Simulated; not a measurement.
# Nudged elastic band of CH$_{7}$FOSi

CH$_{7}$FOSi, computed with RKS PBE0-D4/def2-SVP.

Figures and captions count atoms from 1; the log counts them from 0 in places.

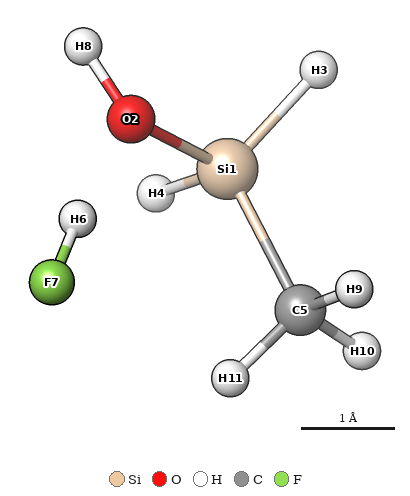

*The structure as given in the input (ball-and-stick view, seen at a tilt; atoms are numbered from 1 in the order of the input).*

Bond lengths as drawn: C–H 1.09 Å, C–Si 1.85 Å, F–H 0.94 Å, H–O 0.96 Å, H–Si 1.49 Å and O–Si 1.67 Å.

Input
```yaml
crystal:
  periodic: [false, false, false]
  atoms:
    - {symbol: Si, position_ang: [-0.114458, -0.513013, -0.865773]}
    - {symbol: O, position_ang: [1.075592, 0.650716, -0.687114]}
    - {symbol: H, position_ang: [0.503715, -1.747603, -1.420060]}
    - {symbol: H, position_ang: [-1.130246, -0.026486, -1.837952]}
    - {symbol: C, position_ang: [-0.825955, -0.771992, 0.820923]}
    - {symbol: H, position_ang: [0.996203, 1.700039, 0.595348]}
    - {symbol: F, position_ang: [0.858569, 2.252412, 1.346368]}
    - {symbol: H, position_ang: [1.558157, 0.932756, -1.465738]}
    - {symbol: H, position_ang: [-0.067638, -1.154958, 1.507218]}
    - {symbol: H, position_ang: [-1.648277, -1.490638, 0.780889]}
    - {symbol: H, position_ang: [-1.205560, 0.168766, 1.225791]}
basis:
  gaussian: {orbitals: def2-SVP}
hamiltonian: {xc: pbe0, dispersion: d4}
neb:
  images: 5
  climbing: true
  max_iterations: 40
  initial_path: idpp
  final_atoms:
    - {symbol: Si, position_ang: [-0.563348, 0.056633, -1.080429]}
    - {symbol: O, position_ang: [1.342732, 1.201287, 1.528365]}
    - {symbol: H, position_ang: [-1.000910, -0.425682, -2.415159]}
    - {symbol: H, position_ang: [-1.387713, 1.222394, -0.677507]}
    - {symbol: C, position_ang: [-0.570159, -1.285398, 0.189827]}
    - {symbol: H, position_ang: [1.623841, 1.178344, 0.607985]}
    - {symbol: F, position_ang: [0.947162, 0.601707, -1.279452]}
    - {symbol: H, position_ang: [1.339452, 2.129954, 1.768761]}
    - {symbol: H, position_ang: [0.051143, -2.127985, -0.121997]}
    - {symbol: H, position_ang: [-1.589393, -1.652591, 0.340509]}
    - {symbol: H, position_ang: [-0.192707, -0.898662, 1.138998]}
```

Run on 4 threads of Arm Neoverse V1, 23 GiB of memory available, shared host.

Run as:
```bash
dft run in.yaml --threads 4 --pin off --events-out ev --progress --plain --max-ram 9574MiB
```

Output
```
Functional definition: PBE0
  name "PBE0"
  cite "Adamo & Barone, J. Chem. Phys. 110, 6158 (1999) doi:10.1063/1.478522"
  cite "Perdew, Burke & Ernzerhof, Phys. Rev. Lett. 77, 3865 (1996) doi:10.1103/PhysRevLett.77.3865"
  parent pbe
  parameter a = 0.25
  parameter kappa = 0.804
  parameter beta = 0.06672455060314922
  exchange = (1 - a)*pbe_x(kappa = kappa, mu = beta*pi^2/3) + a*exact_x
  correlation = pbe_c(beta = beta)
998 factors; integrals over basis functions are off by at most 5.4e-4 eV
mean field evaluation 1: about -13770.4479 eV, gradient 6.1e1 eV
mean field evaluation 2: about -13766.4030 eV, gradient 7.6e1 eV
mean field evaluation 4: about -13777.5449 eV, gradient 2.6e0 eV
mean field evaluation 8: about -13777.5646 eV, gradient 5.2e-2 eV
mean field -13777.56462794 eV, -506.3161613080 hartree, gradient 1.1e-5 eV, S^2 0.000000; 0 other end points of the search recorded, 0 dependent functions left out
the calculation of the forces begins
reference -13777.56465308 eV, -506.3161622318 hartree; 22, 22 occupied and 73, 73 virtual orbitals, 998 factors
999 factors; integrals over basis functions are off by at most 5.7e-4 eV
mean field evaluation 16: about -13770.3964 eV, gradient 6.2e1 eV
mean field -13777.83085068 eV, -506.3259448135 hartree, gradient 2.5e-5 eV, S^2 0.000000; 0 other end points of the search recorded, 0 dependent functions left out
[... from here on the field's lines of each further geometry are left out, up to the last ...]
WARN: NEB end point (image 0): max|allowed force component| = 3.400e-1 eV/Å (the criterion of neb.relax_end_points is 1.000e-2). That is over neb.f_tol: it is no minimum, so the barrier can be far off. Relax it first
WARN: NEB end point (image 6): max|allowed force component| = 6.427e-1 eV/Å (the criterion of neb.relax_end_points is 1.000e-2). That is over neb.f_tol: it is no minimum, so the barrier can be far off. Relax it first
NEB iter   1: max|band force component| = 4.435e0 eV/Å  barrier→ = 4.4447 eV  barrier← = 4.7056 eV  Δτ_max = 0.2000 Å  (179 SCF iters)
NEB iter   2: max|band force component| = 3.468e0 eV/Å  barrier→ = 2.5131 eV  barrier← = 2.7739 eV  Δτ_max = 0.2000 Å  (144 SCF iters)
NEB iter   3: max|band force component| = 4.065e0 eV/Å  barrier→ = 1.5261 eV  barrier← = 1.7869 eV  Δτ_max = 0.1017 Å  (146 SCF iters)
NEB iter   4: max|band force component| = 1.683e0 eV/Å  barrier→ = 1.1468 eV  barrier← = 1.4076 eV  Δτ_max = 0.2000 Å  (136 SCF iters)
NEB iter   5: max|band force component| = 8.486e-1 eV/Å  barrier→ = 0.6539 eV  barrier← = 0.9148 eV  Δτ_max = 0.2000 Å  (130 SCF iters)
NEB iter   6: max|band force component| = 6.325e-1 eV/Å  barrier→ = 0.4557 eV  barrier← = 0.7166 eV  Δτ_max = 0.1540 Å  (128 SCF iters)
NEB iter   7: max|band force component| = 4.448e-1 eV/Å  barrier→ = 0.5063 eV  barrier← = 0.7672 eV  CI = image 4  Δτ_max = 0.2000 Å  (128 SCF iters)
NEB iter   8: max|band force component| = 1.495e0 eV/Å  barrier→ = 0.8048 eV  barrier← = 1.0657 eV  CI = image 4  Δτ_max = 0.1005 Å  (138 SCF iters)
NEB iter   9: max|band force component| = 6.844e-1 eV/Å  barrier→ = 0.8528 eV  barrier← = 1.1137 eV  CI = image 4  Δτ_max = 0.0779 Å  (133 SCF iters)
NEB iter  10: max|band force component| = 3.037e-1 eV/Å  barrier→ = 0.8375 eV  barrier← = 1.0984 eV  CI = image 4  Δτ_max = 0.0750 Å  (132 SCF iters)
NEB iter  11: max|band force component| = 1.079e-1 eV/Å  barrier→ = 0.8332 eV  barrier← = 1.0940 eV  CI = image 4  Δτ_max = 0.0790 Å  (127 SCF iters)
NEB iter  12: max|band force component| = 2.350e-1 eV/Å  barrier→ = 0.8312 eV  barrier← = 1.0921 eV  CI = image 4  Δτ_max = 0.0259 Å  (128 SCF iters)
NEB iter  13: max|band force component| = 7.324e-2 eV/Å  barrier→ = 0.8269 eV  barrier← = 1.0877 eV  CI = image 4  Δτ_max = 0.0217 Å  (121 SCF iters)
NEB iter  14: max|band force component| = 8.539e-2 eV/Å  barrier→ = 0.8265 eV  barrier← = 1.0873 eV  CI = image 4  Δτ_max = 0.0108 Å  (115 SCF iters)
the calculation of the forces begins
reference -13777.82536139 eV, -506.3257430856 hartree; 22, 22 occupied and 73, 73 virtual orbitals, 999 factors
these checks for a lower state are left out or cut short: stability, starts, cluster_reference, orbital_swaps, neighbouring_geometries, increment
999 factors; integrals over basis functions are off by at most 6.4e-4 eV
mean field -13777.82917698 eV, -506.3258833059 hartree, gradient 1.2e-6 eV, S^2 0.000000; 0 other end points of the search recorded, 0 dependent functions left out
the calculation of the forces begins
reference -13777.82920343 eV, -506.3258842780 hartree; 22, 22 occupied and 73, 73 virtual orbitals, 999 factors
NEB iter  15: max|band force component| = 4.284e-2 eV/Å  barrier→ = 0.8257 eV  barrier← = 1.0865 eV  CI = image 4  CI's point: of a kind that is not told: the force calls were inconclusive, a negative curvature could not be distinguished from the path's own, the only one lies far off the path, or fixed occupations may fill a level only in part  Δτ_max = 0.0000 Å  (925 SCF iters)
```

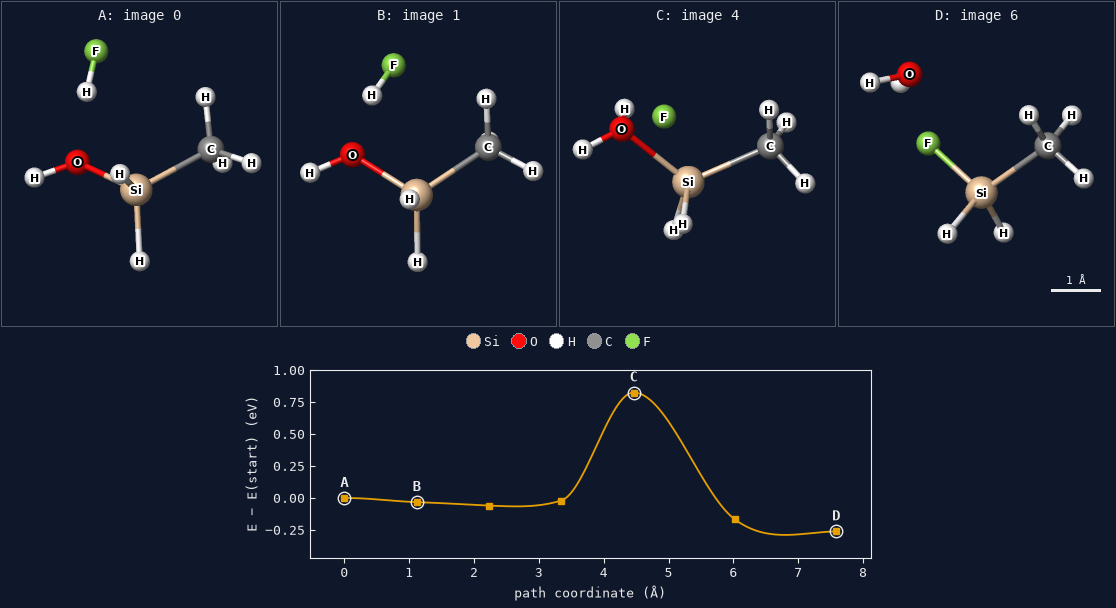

*Images of the last band (counted from 0; ball-and-stick, seen at a tilt) above the energy along the path; the line is a cubic interpolation that uses the forces.*

The highest image is number 4, 0.826 eV above the start and 1.087 eV above the end (the climbing image); the end lies 0.261 eV below the start. The path is 7.58 Å long. The band converged in 15 iterations. The end points carry forces over 0.1 eV/Å, so they aren't fully relaxed minima and the barriers are approximate.

```
WARN: NEB end point (image 0): the path dips 0.059062 eV below it before the top, so the barrier from the dip is that much higher. The path crosses a lower well, or the end point is a saddle point, which neb.relax_end_points tests for
Total energy: -13776.87866791 eV, -506.2909527419 hartree
Atom 0 at     0.189596    -0.333022    -0.463693 Å, force    -0.008402    -0.006818     0.003329 eV/Å
Atom 1 at     0.375647     1.506009    -0.787524 Å, force    -0.043004    -0.000915    -0.010815 eV/Å
Atom 2 at     1.274611    -1.259652    -0.898781 Å, force    -0.001967    -0.001455    -0.001753 eV/Å
Atom 3 at    -0.758444    -0.434338    -1.646201 Å, force     0.002259    -0.002928    -0.006635 eV/Å
Atom 4 at    -0.907869    -0.734903     0.987340 Å, force    -0.005715    -0.009889    -0.007351 eV/Å
Atom 5 at     1.176417     1.410724    -0.047520 Å, force     0.032929     0.024089    -0.001234 eV/Å
Atom 6 at     1.525873     0.461982     0.718430 Å, force    -0.009312    -0.007679     0.010021 eV/Å
Atom 7 at     0.579656     1.792958    -1.685443 Å, force     0.020953     0.002047    -0.000428 eV/Å
Atom 8 at    -0.333722    -0.916654     1.905064 Å, force     0.004487    -0.003069     0.005721 eV/Å
Atom 9 at    -1.535790    -1.609366     0.756067 Å, force     0.002250     0.006301     0.000935 eV/Å
Atom 10 at    -1.585874     0.116262     1.162163 Å, force     0.005521     0.000318     0.008209 eV/Å
Dipole moment:    -0.052445     0.338857    -0.344459 e Å
```

The last band as extended XYZ (Å, eV, eV/Å)
```
11
Properties=species:S:1:pos:R:3:forces:R:3 image=0 energy=-13777.70433
Si   -0.1145   -0.5130   -0.8658   -0.2610  -0.2488  -0.0604
O     1.0756    0.6507   -0.6871    0.3121   0.3400   0.1953
H     0.5037   -1.7476   -1.4201    0.0358  -0.1372  -0.0471
H    -1.1302   -0.0265   -1.8380   -0.1199   0.0299  -0.0858
C    -0.8260   -0.7720    0.8209    0.0049   0.0054  -0.1263
H     0.9962    1.7000    0.5953    0.0217   0.0934   0.1243
F     0.8586    2.2524    1.3464   -0.0679  -0.1513  -0.1299
H     1.5582    0.9328   -1.4657    0.1170   0.0696  -0.1505
H    -0.0676   -1.1550    1.5072    0.2065  -0.0897   0.1768
H    -1.6483   -1.4906    0.7809   -0.2135  -0.1879  -0.0006
H    -1.2056    0.1688    1.2258   -0.0358   0.2766   0.1043
11
Properties=species:S:1:pos:R:3:forces:R:3 image=1 energy=-13777.73590
Si   -0.1451   -0.4898   -0.8973    0.0000   0.0002  -0.0005
O     0.8736    0.8635   -0.8476   -0.0028   0.0038  -0.0012
H     0.6532   -1.6908   -1.2938    0.0028   0.0007   0.0024
H    -1.2002   -0.2711   -1.9341   -0.0003  -0.0040  -0.0018
C    -0.8458   -0.6361    0.8149   -0.0003   0.0034  -0.0007
H     1.1185    1.4672    0.6736    0.0014  -0.0034   0.0007
F     1.1223    1.6341    1.5991    0.0033  -0.0088   0.0039
H     1.3832    1.0926   -1.6303   -0.0023   0.0016  -0.0024
H    -0.0318   -0.7016    1.5511    0.0001   0.0066   0.0007
H    -1.4898   -1.5247    0.9001    0.0018  -0.0010   0.0014
H    -1.4379    0.2568    1.0641   -0.0037   0.0009  -0.0026
11
Properties=species:S:1:pos:R:3:forces:R:3 image=2 energy=-13777.76339
Si   -0.1635   -0.4421   -0.8669    0.0009  -0.0009   0.0003
O     0.6233    1.0632   -0.8458   -0.0041   0.0087   0.0036
H     0.8390   -1.5175   -1.1370    0.0068   0.0040   0.0063
H    -1.1616   -0.4435   -1.9807    0.0050  -0.0049  -0.0001
C    -0.9334   -0.6044    0.8138   -0.0023  -0.0023  -0.0010
H     1.3088    1.3026    0.6430    0.0033  -0.0026  -0.0032
F     1.6281    1.1949    1.5235    0.0075  -0.0095  -0.0051
H     1.0994    1.3311   -1.6381   -0.0068   0.0026  -0.0020
H    -0.1729   -0.3345    1.5631   -0.0046   0.0001   0.0023
H    -1.2813   -1.6316    0.9995   -0.0025   0.0034  -0.0001
H    -1.7860    0.0818    0.9253   -0.0033   0.0015  -0.0010
11
Properties=species:S:1:pos:R:3:forces:R:3 image=3 energy=-13777.72337
Si   -0.0714   -0.3729   -0.7404   -0.0327  -0.0032  -0.0647
O     0.3922    1.2678   -0.8114   -0.0087  -0.0353   0.0053
H     1.1207   -1.2573   -0.8997   -0.0317   0.0157  -0.0130
H    -0.9763   -0.5986   -1.9069   -0.0489  -0.0259  -0.0453
C    -0.9611   -0.6318    0.8702   -0.0019  -0.0009  -0.0172
H     1.4222    1.2331    0.4284    0.0375  -0.0245   0.0929
F     1.8704    0.7931    1.1375    0.0628   0.0674   0.0699
H     0.6569    1.6137   -1.6699   -0.0107  -0.0297   0.0005
H    -0.2550   -0.6375    1.7125    0.0313   0.0404  -0.0401
H    -1.5088   -1.5871    0.8493    0.0187  -0.0039   0.0210
H    -1.6897    0.1774    1.0302   -0.0157  -0.0002  -0.0092
11
Properties=species:S:1:pos:R:3:forces:R:3 image=4 energy=-13776.87864
Si    0.1896   -0.3330   -0.4637   -0.0084  -0.0068   0.0033
O     0.3756    1.5060   -0.7875   -0.0430  -0.0009  -0.0108
H     1.2746   -1.2597   -0.8988   -0.0020  -0.0015  -0.0018
H    -0.7584   -0.4343   -1.6462    0.0023  -0.0029  -0.0066
C    -0.9079   -0.7349    0.9873   -0.0057  -0.0099  -0.0074
H     1.1764    1.4107   -0.0475    0.0329   0.0241  -0.0012
F     1.5259    0.4620    0.7184   -0.0093  -0.0077   0.0100
H     0.5797    1.7930   -1.6854    0.0210   0.0020  -0.0004
H    -0.3337   -0.9167    1.9051    0.0045  -0.0031   0.0057
H    -1.5358   -1.6094    0.7561    0.0022   0.0063   0.0009
H    -1.5859    0.1163    1.1622    0.0055   0.0003   0.0082
11
Properties=species:S:1:pos:R:3:forces:R:3 image=5 energy=-13777.87100
Si    0.3907   -0.6934   -0.3721    0.0638  -0.1220   0.0336
O     0.0895    2.1710   -0.5975   -0.0811   0.1912   0.0488
H     1.1208   -1.9492   -0.6833   -0.0581  -0.2352   0.0817
H    -0.2128   -0.2315   -1.6534    0.1670   0.0569   0.0027
C    -0.8697   -0.8619    0.9780   -0.0011  -0.0140   0.0031
H     0.8870    1.9004   -0.1202   -0.0689   0.1360  -0.0436
F     1.6183    0.2589    0.1970    0.0253  -0.0675  -0.1630
H     0.3592    2.1057   -1.5205   -0.0335   0.0672   0.0318
H    -0.3693   -1.0750    1.9345   -0.0247  -0.0242   0.0171
H    -1.5600   -1.6898    0.7537   -0.0261  -0.0002   0.0140
H    -1.4536    0.0646    1.0836    0.0373   0.0119  -0.0262
11
Properties=species:S:1:pos:R:3:forces:R:3 image=6 energy=-13777.96516
Si    0.4405   -0.9176   -0.6722   -0.5324  -0.3719  -0.1226
O    -0.1623    2.3513    0.1645   -0.1932  -0.1503   0.2383
H     1.1116   -2.2172   -0.9298    0.0379  -0.1289  -0.0170
H    -0.3128   -0.4984   -1.8796   -0.0869   0.0100  -0.1169
C    -0.6191   -0.9605    0.8411    0.0475  -0.0520  -0.1120
H     0.7093    1.9728    0.0106    0.1495  -0.0203  -0.0766
F     1.6284    0.1617   -0.4671    0.6355   0.6427   0.1350
H    -0.2711    3.0201   -0.5145    0.0720   0.0273  -0.1574
H    -0.0425   -1.2605    1.7190    0.1557  -0.0731   0.2322
H    -1.4329   -1.6791    0.7077   -0.2127  -0.1826  -0.0232
H    -1.0492    0.0274    1.0200   -0.0727   0.2992   0.0202
```

Results in brief

```tsv
quantity	value
outcome	converged
highest image above the start	0.826 eV
highest image above the end	1.087 eV
dipole moment (one image of the band)	2.33 D
wall time	1.8 min (CPU time 6.5 min)
peak memory	0.5 GiB
```
